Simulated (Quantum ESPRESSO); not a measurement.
Consider KF, space group Fm-3m.

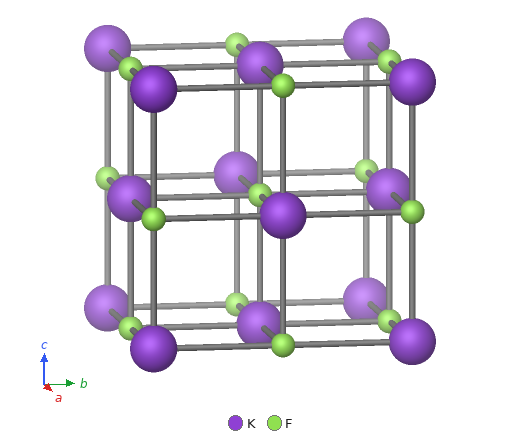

The structure (potassium purple, fluorine green). Some periodic images of atoms are drawn too.

It takes space group Fm-3m (No. 225, cubic). The conventional cell has a = 5.398 Å, b = 5.398 Å, c = 5.398 Å, α = 90.00°, β = 90.00°, γ = 90.00°. Nearest to K lie 6 F at 2.70 Å. Nearest to F lie 6 K at 2.70 Å. Farther neighbours and most contacts between anions are not listed.

```cif
data_structure
_symmetry_space_group_name_H-M 'P 1'
_symmetry_Int_Tables_number 1
_cell_length_a 3.8169
_cell_length_b 3.8169
_cell_length_c 3.8169
_cell_angle_alpha 60.000
_cell_angle_beta 60.000
_cell_angle_gamma 60.000
_cell_volume 39.32
loop_
_atom_site_label
_atom_site_type_symbol
_atom_site_fract_x
_atom_site_fract_y
_atom_site_fract_z
_atom_site_occupancy
K1 K 0.00000 0.00000 0.00000 1
F2 F 0.50000 0.50000 0.50000 1
```

Computed with Quantum ESPRESSO 7.5: DFT PBE, scalar-relativistic, plane waves, GBRV ultrasoft pseudopotentials. Run with cutoff 45 Ry, 8×8×8 k-mesh, fixed occupations, response threshold 1.00e-18, field response on, q point (0, 0, 0). The q-mesh is coarse, and the expansion can converge slowly with it.

**Question.** Give the Born charge (rows field, columns displacement), before the sum rule at this level of theory.

Neutrality makes the Born charges add up to zero, which they do to 0.01 e. The most electronegative element, F, alone carries negative charge. Mean Born charge (rows field, columns displacement), before the sum rule: K1 1.13, F2 -1.13 e.

Born charge (rows field, columns displacement), before the sum rule (e), principal values of the symmetric part by kind of site:

| atom | atoms with these values | low | middle | high | mean |
| --- | --- | --- | --- | --- | --- |
| K1 | 1 | 1.13 | 1.13 | 1.13 | 1.13 |
| F2 | 1 | -1.13 | -1.13 | -1.13 | -1.13 |

In full for K1:

```
1.13 0.00 0.00
0.00 1.13 0.00
0.00 0.00 1.13
```

Measured cost of this study's runs, whether or not they are used above (PBE, KF, cutoff 45 Ry), on shared hosts:

| program | run | atoms | k-mesh | supercell | hardware | runs | wall time |
| --- | --- | --- | --- | --- | --- | --- | --- |
| Quantum ESPRESSO's pw.x | SCF | 2 | 6×6×6 | – | 4 MPI ranks of Intel Xeon Platinum 8175M at 2.50GHz (Skylake/Cascade Lake) | 1 | 3.9 s |
| Quantum ESPRESSO's pw.x | cell relaxation | 2 | 8×8×8 | – | 4 MPI ranks of Intel Xeon Platinum 8175M at 2.50GHz (Skylake/Cascade Lake) | 1 | 23 s |
| Quantum ESPRESSO's pw.x | SCF | 2 | 8×8×8 | – | 4 MPI ranks of Intel Xeon Platinum 8175M at 2.50GHz (Skylake/Cascade Lake) | 6 | 5.8 to 6.7 s each |
| Quantum ESPRESSO's ph.x | phonons by linear response | 2 | 8×8×8 | – | 4 MPI ranks of Intel Xeon Platinum 8175M at 2.50GHz (Skylake/Cascade Lake) | 6 | 46 to 50 s each |
| Quantum ESPRESSO's pw.x | SCF | 16 in the unit cell | 3×3×3 | 2×2×2 | 2 MPI ranks of Intel Xeon Platinum 8175M at 2.50GHz (Skylake/Cascade Lake) | 7 | 2.5 to 2.8 min each |

Each time is that of one step. Some steps read the files of earlier runs, which need not all be listed here.

[Logs are printed without paths, hosts, clocks, repeated set-up lines and the standing remarks that a program may print on its own settings, such as how far it seeks lower states.]

[Hosts, paths, dates, database ids (printed as entryN), source tags and the programs' standing remarks are cut or masked in the printed files.]

[A step with changed settings may run another functional than the one named; its input shows which.]
